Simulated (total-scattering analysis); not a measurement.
# The surroundings of an atom in amorphous Zn₅₀S₂₅Se₂₅

The sample is amorphous Zn₅₀S₂₅Se₂₅ at 300 K, 800 atoms in a periodic box. The method: classical molecular dynamics, Stillinger-Weber II-VI potential (Zhou et al., Phys. Rev. B 88, 085309 (2013)). The density is 4.48 g/cm³. All curves are averages over 8.4 ps. How it was made: 800 atoms placed at random at 4.56 g/cm³, melted at 2600 K for 8 ps, cooled at 50 K/ps. So fast a quench leaves no time for crystals.

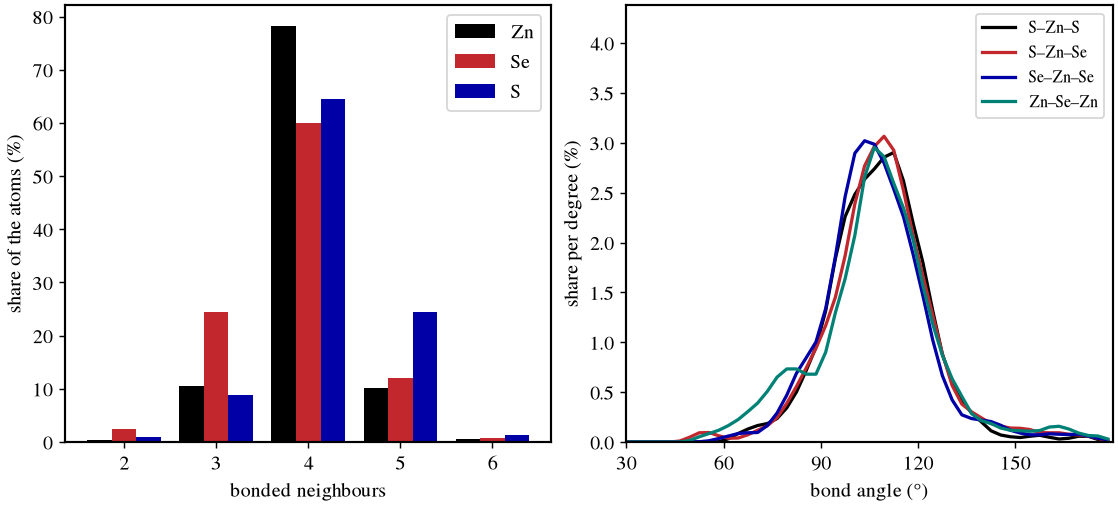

Two atoms count as bonded up to 3.24 Å for Zn–S and 3.38 Å for Zn–Se, each the first minimum of its pair function. 78 % of the Zn atoms have four neighbours (4.00 on average). 60 % of the Se atoms have four neighbours (3.84 on average). 64 % of the S atoms have four neighbours (4.16 on average). The S–Zn–S angle is most common between 100° and 116°. The S–Zn–Se angle is most often about 109°. The Se–Zn–Se angle is most often about 104°.

Values given without a source come from calculations.

Cost of the run (LAMMPS, dynamics of 91800 steps in all, Zn2SeS, 800 atoms): 1.9 min of wall time on 1 thread of AMD EPYC 9R45 (Zen 5), shared host.
